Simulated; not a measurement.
# PH+ (quartet): correlated methods under varied settings

Aim: run PH+ (quartet) at one geometry under a spread of methods and options, and see what each costs and gives.

Method: the settings change from run to run; program: unnamed code, Gaussian basis.

8 further runs of the same task are left out: 2 that didn't finish, 6 set aside as unsound or not needed.

### 1 The geometry

The geometry is a PBE0/def2-TZVP stationary point (not a proven minimum) of the parent state, kept for this charge and spin.

2 atoms, charge 1, spin multiplicity 4.

Atoms are counted from 1 here; the program's logs count them from 0.

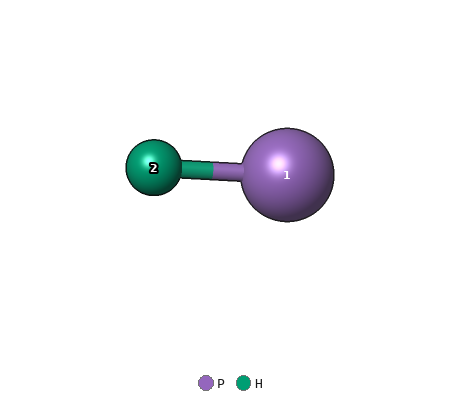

The structure; phosphorus purple, hydrogen teal; atoms are numbered from 1 in the order of the file.

### 2 MRCISD+Q(relaxed)(3,5)/cc-pVDZ

File in.yaml:

```yaml
crystal:
  periodic: [false, false, false]
  atoms:
    - {symbol: P, position_ang: [0.000000, 0.000000, 0.000000]}
    - {symbol: H, position_ang: [0.000000, 0.000000, 1.434200]}
basis:
  gaussian: {orbitals: cc-pVDZ}
total_charge: 1
magnetization: {spin_polarized: false, initial_magnetization: 3}
hamiltonian: {pseudopotentials: {relativity: none}}
correlation: {method: fic_mrcisd_q_relaxed, electrons: outside_noble_gas, active_space: {window: {electrons: 3, orbitals: 5}}}
```

The run is started by

```bash
$ dft run in.yaml --threads 1 --pin off --events-out ev --progress --plain --max-ram 2393MiB
```

Log:

```text
Functional definition: HF
  name "HF"
  cite "Fock, Z. Phys. 61, 126 (1930) doi:10.1007/BF01340294"
  parent pbe
  exchange = exact_x
  correlation = 0
238 factors; integrals over basis functions are off by at most 1.0e-3 eV
mean field evaluation 1: about -9275.7084 eV, gradient 6.1e0 eV
mean field evaluation 2: about -9275.7104 eV, gradient 6.1e0 eV
mean field evaluation 4: about -9276.1445 eV, gradient 8.4e-1 eV
mean field evaluation 8: about -9276.1752 eV, gradient 9.3e-4 eV
mean field -9276.17521675 eV, -340.8931515983 hartree, gradient 2.6e-6 eV, S^2 3.750000; 0 other end points of the search recorded, 0 dependent functions left out
reference -9276.17521675 eV, -340.8931515983 hartree; 9, 6 occupied and 14, 17 virtual orbitals, 238 factors
state -9276.28780560 eV, -340.8972891622 hartree
contracted CI cycle   1: correlation 0.00000000 eV, 0.0000000000 hartree, residual 9.62e0 eV
contracted CI cycle   2: correlation -1.89751921 eV, -0.0697325447 hartree, residual 1.89e0 eV
contracted CI cycle   3: correlation -1.99290925 eV, -0.0732380640 hartree, residual 7.48e-1 eV
contracted CI cycle   4: correlation -2.00909270 eV, -0.0738327948 hartree, residual 3.09e-1 eV
contracted CI cycle   5: correlation -2.01186643 eV, -0.0739347277 hartree, residual 1.20e-1 eV
contracted CI cycle   6: correlation -2.01235551 eV, -0.0739527008 hartree, residual 5.59e-2 eV
contracted CI cycle   7: correlation -2.01243063 eV, -0.0739554614 hartree, residual 1.77e-2 eV
contracted CI cycle   8: correlation -2.01243795 eV, -0.0739557307 hartree, residual 5.94e-3 eV
contracted CI cycle   9: correlation -2.01243881 eV, -0.0739557623 hartree, residual 1.96e-3 eV
contracted CI cycle  10: correlation -2.01243889 eV, -0.0739557653 hartree, residual 5.21e-4 eV
state -9276.28780560 eV, -340.8972891622 hartree; corrected -9278.41914170 eV, -340.9756143191 hartree
Total energy: -9278.41914170 eV, -340.9756143191 hartree
```

Wall time 2.5 s (1 thread of AMD EPYC, shared host).

From the report: 4 determinants; active occupations 1.00, 1.00, 1.00, 0.00, 0.00.

### 3 MP2 on ROHF/x2c-TZVPPall

File in.yaml:

```yaml
crystal:
  periodic: [false, false, false]
  atoms:
    - {symbol: P, position_ang: [0.000000, 0.000000, 0.000000]}
    - {symbol: H, position_ang: [0.000000, 0.000000, 1.434200]}
basis:
  gaussian: {orbitals: x2c-TZVPPall}
total_charge: 1
magnetization: {spin_polarized: false, initial_magnetization: 3}
correlation: {method: mp2, electrons: outside_noble_gas}
```

Same command.

Log:

```text
Functional definition: HF
  name "HF"
  cite "Fock, Z. Phys. 61, 126 (1930) doi:10.1007/BF01340294"
  parent pbe
  exchange = exact_x
  correlation = 0
321 factors; integrals over basis functions are off by at most 1.0e-3 eV
mean field evaluation 1: about -9297.9518 eV, gradient 8.2e0 eV
mean field evaluation 2: about -9297.9685 eV, gradient 8.3e0 eV
mean field evaluation 4: about -9298.4544 eV, gradient 1.1e0 eV
mean field evaluation 8: about -9298.5041 eV, gradient 6.7e-2 eV
mean field -9298.50418757 eV, -341.7137261408 hartree, gradient 2.2e-6 eV, S^2 3.750000; 0 other end points of the search recorded, 0 dependent functions left out
mean field evaluation 16: about -9298.0784 eV, gradient 7.0e0 eV
5 core orbitals not correlated: weight in the atoms' cores, before any rotation towards them, 1.000 or more for the frozen orbitals, at most 0.000 for the correlated occupied ones
reference -9298.50418757 eV, -341.7137261408 hartree; 4, 1 occupied and 47, 50 virtual orbitals, 321 factors
second order -2.00595323 eV of doubles, -0.02708912 eV of singles
Total energy: -9300.53722993 eV, -341.7884390693 hartree
Relativity: scalar
```

Wall time 1.6 s (1 thread of AMD EPYC, shared host).

### 4 CISDT/6-31++G**

File in.yaml:

```yaml
crystal:
  periodic: [false, false, false]
  atoms:
    - {symbol: P, position_ang: [0.000000, 0.000000, 0.000000]}
    - {symbol: H, position_ang: [0.000000, 0.000000, 1.434200]}
basis:
  gaussian: {orbitals: "6-31++G**", point_charges: [{charge: 1.00, position_ang: [3.936, 0.835, -0.568]}]}
total_charge: 1
magnetization: {spin_polarized: false, initial_magnetization: 3}
correlation: {active_space: {ras: {orbitals: [1, 3, 20], electrons: 5, max_holes: 3, max_particles: 3}, fixed_orbitals: true}}
```

Launched as before.

Log:

```text
Functional definition: HF
  name "HF"
  cite "Fock, Z. Phys. 61, 126 (1930) doi:10.1007/BF01340294"
  parent pbe
  exchange = exact_x
  correlation = 0
253 factors; integrals over basis functions are off by at most 7.3e-4 eV
mean field evaluation 1: about -9271.7734 eV, gradient 6.6e0 eV
mean field evaluation 2: about -9271.7773 eV, gradient 6.7e0 eV
mean field evaluation 4: about -9272.2544 eV, gradient 8.6e-1 eV
mean field evaluation 8: about -9272.2851 eV, gradient 1.9e-3 eV
mean field -9272.28509234 eV, -340.7501921631 hartree, gradient 4.0e-6 eV, S^2 3.750000; 0 other end points of the search recorded, 0 dependent functions left out
reference -9272.28509234 eV, -340.7501921631 hartree; 9, 6 occupied and 20, 23 virtual orbitals, 253 factors
state -9274.33815523 eV, -340.8256408327 hartree
Total energy: -9274.33815523 eV, -340.8256408327 hartree
```

It took 2.3 s on 1 thread of AMD EPYC, shared host.

From the report: 47,544 determinants.

### 5 CCSD(T) on UHF/cc-pVTZ

File in.yaml:

```yaml
crystal:
  periodic: [false, false, false]
  atoms:
    - {symbol: P, position_ang: [0.000000, 0.000000, 0.000000]}
    - {symbol: H, position_ang: [0.000000, 0.000000, 1.434200]}
basis:
  gaussian: {orbitals: cc-pVTZ}
total_charge: 1
magnetization: {spin_polarized: true, initial_magnetization: 3}
correlation: {method: ccsd_t, electrons: valence}
output: {forces: true}
```

Same command.

Log (excerpt; [...] marks lines left out):

```text
Functional definition: HF
  name "HF"
  cite "Fock, Z. Phys. 61, 126 (1930) doi:10.1007/BF01340294"
  parent pbe
[...]
268 factors; integrals over basis functions are off by at most 1.0e-3 eV
[...]
mean field -9276.51338135 eV, -340.9055789178 hartree, gradient 2.5e-6 eV, S^2 3.753727; 0 other end points of the search recorded, 0 dependent functions left out
5 core orbitals not correlated: weight in the atoms' cores, before any rotation towards them, 1.000 or more for the frozen orbitals, at most 0.000 for the correlated occupied ones
reference -9276.51338135 eV, -340.9055789178 hartree; 4, 1 occupied and 39, 42 virtual orbitals, 268 factors
second order -1.98504667 eV of doubles, -0.00000000 eV of singles
cycle   1  -2.33835902 eV  change   -3.5e-1 eV  update   5.2e-2
[...]
cycle  11  -2.52436786 eV  change   -7.3e-7 eV  update   8.1e-7
perturbative correction -0.08885340 eV, -0.0032653021 hartree
[...]
Total energy: -9279.12660260 eV, -341.0016130276 hartree
Atom 0 at     0.000000     0.000000     0.000000 Å, force     0.000000     0.000000    -0.772012 eV/Å
Atom 1 at     0.000000     0.000000     1.434200 Å, force    -0.000000     0.000000     0.772012 eV/Å
Dipole moment:     0.000000    -0.000000     0.169478 e Å
```

It took 4.1 s on 1 thread of AMD EPYC, shared host.

From the report: ⟨S²⟩ of the determinant 3.754 (pure quartet: 3.75); correlation -2.6132 eV; T1 0.030; largest double amplitude 0.07.

### 6 CCSDTQ on UHF/6-31G*

File in.yaml:

```yaml
crystal:
  periodic: [false, false, false]
  atoms:
    - {symbol: P, position_ang: [0.000000, 0.000000, 0.000000]}
    - {symbol: H, position_ang: [0.000000, 0.000000, 1.434200]}
basis:
  gaussian: {orbitals: "6-31G*"}
total_charge: 1
magnetization: {spin_polarized: true, initial_magnetization: 3}
correlation: {method: ccsdtq, electrons: outside_noble_gas}
output: {forces: true}
```

Launched as before.

Log (excerpt; [...] marks lines left out):

```text
Functional definition: HF
  name "HF"
  cite "Fock, Z. Phys. 61, 126 (1930) doi:10.1007/BF01340294"
  parent pbe
[...]
317 factors; integrals over basis functions are off by at most 6.0e-8 eV
[...]
mean field -9275.63763325 eV, -340.8733957688 hartree, gradient 2.1e-6 eV, S^2 3.753138; 0 other end points of the search recorded, 0 dependent functions left out
5 core orbitals not correlated: weight in the atoms' cores, before any rotation towards them, 1.000 or more for the frozen orbitals, at most 0.000 for the correlated occupied ones
reference -9275.63763325 eV, -340.8733957688 hartree; 4, 1 occupied and 12, 15 virtual orbitals, 317 factors
second order -1.35353505 eV of doubles, -0.00000000 eV of singles
cycle   1  -1.66658002 eV  change   -3.1e-1 eV  update   5.1e-2
[...]
cycle  12  -1.88566926 eV  change   -3.2e-8 eV  update   3.9e-7
[...]
Total energy: -9277.52330251 eV, -340.9426928360 hartree
Atom 0 at     0.000000     0.000000     0.000000 Å, force    -0.000000    -0.000000    -0.641952 eV/Å
Atom 1 at     0.000000     0.000000     1.434200 Å, force    -0.000000    -0.000000     0.641952 eV/Å
Dipole moment:     0.000000    -0.000000     0.172789 e Å
```

It took 1.9 min on 1 thread of AMD EPYC, shared host; peak memory 0.53 GiB.

From the report: ⟨S²⟩ of the determinant 3.753 (pure quartet: 3.75); correlation -1.8857 eV; T1 0.025; largest double amplitude 0.09.

### 7 The runs in one table

Where basis and cores are those of an earlier FCI/cc-pVTZ run (-9279.1485 eV), and the state is the same kind, the miss against it is given.

```csv
level,correlated,functions,energy (eV),from FCI (meV),time
"MRCISD+Q(relaxed)(3,5)/cc-pVDZ",outside noble gas,23,-9278.4191,,2.5 s
MP2 on ROHF/x2c-TZVPPall,outside noble gas,56,-9300.5372,,1.6 s
CISDT/6-31++G** (beside a point charge),outside noble gas,29,-9274.3382,,2.3 s
CCSD(T) on UHF/cc-pVTZ,valence,48,-9279.1266,21.9,4.1 s
CCSDTQ on UHF/6-31G*,outside noble gas,21,-9277.5233,,1.9 min
```

### 8 What came out

```
quantity                            value
    runs                                5
quickest  MP2 on ROHF/x2c-TZVPPall, 1.6 s
 slowest    CCSDTQ on UHF/6-31G*, 1.9 min
```

What this shows: Total energies in different bases, with other cores or another treatment of relativity can't be set against each other. CCSDTQ on UHF/6-31G* took 72 times as long as MP2 on ROHF/x2c-TZVPPall; the jobs differ in more than the method.
